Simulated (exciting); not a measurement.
## A series of single points on Sc

System: Sc (P6₃/mmc, 2 atoms in the cell).
Method: Kohn-Sham DFT of a periodic cell, PBE, all-electron LAPW+lo, shipped species files, no spin polarisation (exciting sodium).

The 7 runs differ only in the geometry, by an even scaling of the cell at fixed fractional positions. The structure derives from an entry of the Crystallography Open Database.

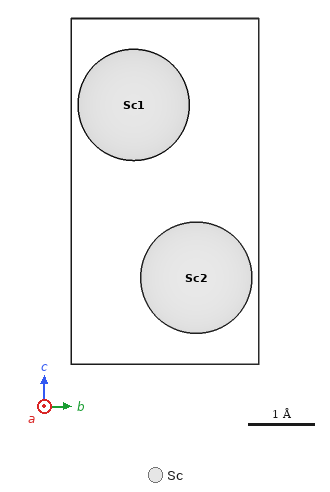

Figure 1. The structure of run 4 (spheres-only view of the cell of the calculation, along the a axis; atoms are numbered from 1 in the order of the input).

### Input of run 4
```
<input>
  <title>Sc</title>
  <structure speciespath="./" tshift="false">
    <crystal scale="1">
      <basevect>6.253103746387 0.000000000000 0.000000000000</basevect>
      <basevect>-3.126551873193 5.415346696828 0.000000000000</basevect>
      <basevect>0.000000000000 0.000000000000 9.965092772989</basevect>
    </crystal>
    <species speciesfile="Sc.xml" rmt="2">
      <atom coord="0.666666666700 0.333333333300 0.750000000000"/>
      <atom coord="0.333333333300 0.666666666700 0.250000000000"/>
    </species>
  </structure>
  <groundstate do="fromscratch" ngridk="9 9 5" rgkmax="8" gmaxvr="14" lmaxapw="10" lmaxmat="10" lmaxvr="8" xctype="GGA_PBE" stype="Fermi Dirac" swidth="0.00183747" nempty="18" ValenceRelativity="iora*" epsengy="1e-06" epspot="1e-06" maxscl="80" tforce="true" outputlevel="normal"/>
</input>
```

Command:
```bash
OMP_NUM_THREADS=1 exciting_smp
```

Run 2 has the same physical settings and fractional positions; its lattice vectors (Å) are:
```
   3.264278    0.000000    0.000000
  -1.632139    2.826948    0.000000
   0.000000    0.000000    5.202030
```

### Results, with one run withheld

| run | volume per atom (Å³) | free energy per atom, from the lowest run given (meV) |
| --- | --- | --- |
| 1 | 23.502 | 10.52 |
| 2 | 24.002 | ? |
| 3 | 24.502 | 0.00 |
| 4 | 25.002 | 0.55 |
| 5 | 25.502 | 4.04 |
| 6 | 26.002 | 10.52 |
| 7 | 26.502 | 19.90 |

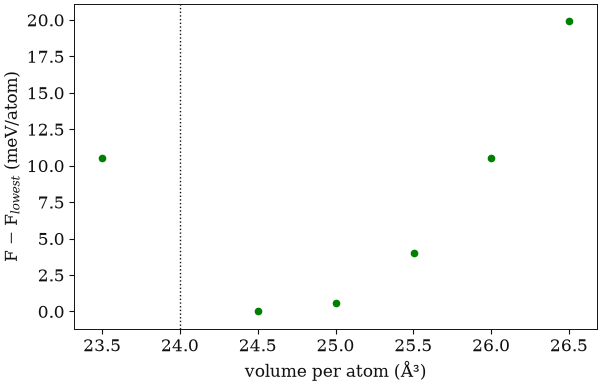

Figure 2. Free energy per atom of the runs given; the dotted line marks run 2.

Estimate the energy of run 2 from the others.

A cubic polynomial in V^(−2/3) (the Birch–Murnaghan form), fitted to the 6 runs given, misses them by at most 0.12 meV per atom. With x = V^(−2/3) − 0.11654 Å⁻², it reads F = 1.0879 − 1866.9 x + 6.8445e+05 x² − 8.0953e+05 x³ (meV per atom). At run 2 it gives 3.32 meV per atom, and the run itself gives 3.26. The fit has its minimum at 24.700 Å³ per atom, where V d²F/dV² gives 54.6 GPa. Cell shape and fractional positions are held, so this is the stiffness under even scaling; the relaxed bulk modulus wasn't computed.

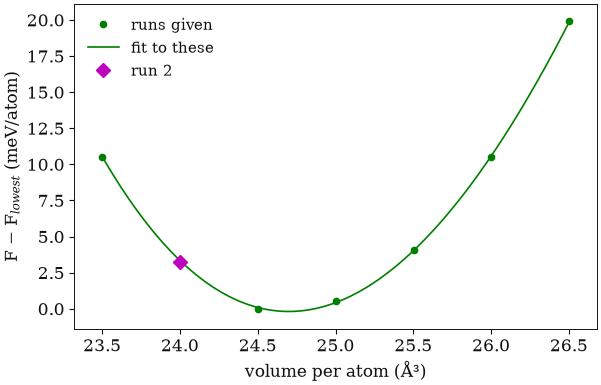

Figure 3. The fit and the withheld run.

### Some lines of the output (run 2)
```
[...]
 DOS at Fermi energy (states/Ha/cell)       :       119.80862308
 Absolute change in total energy   (target) :  0.975057E-05  ( 0.100000E-05)
 Total energy                               :     -1528.45543096
 Fermi energy                               :         0.24929487
 DOS at Fermi energy (states/Ha/cell)       :       119.80862038
 Absolute change in total energy   (target) :  0.165958E-05  ( 0.100000E-05)
 Total energy                               :     -1528.45543088
 DOS at Fermi energy (states/Ha/cell)       :       119.80861930
 Absolute change in total energy   (target) :  0.840039E-07  ( 0.100000E-05)
 Total energy                               :     -1528.45543081
 DOS at Fermi energy (states/Ha/cell)       :       119.80861921
 Absolute change in total energy   (target) :  0.677742E-07  ( 0.100000E-05)
 Total energy                               :     -1528.45543040
 DOS at Fermi energy (states/Ha/cell)       :       119.80861913
```

Wall times with 2 atoms in the input: PBE equation of state (6 runs), 68 s to 1.8 min each; PBE single point, 75 s. They ran on one thread of Intel Xeon 6975P-C (Granite Rapids). The times give a sense of scale, and aren't a controlled comparison. The hosts were shared with other jobs.
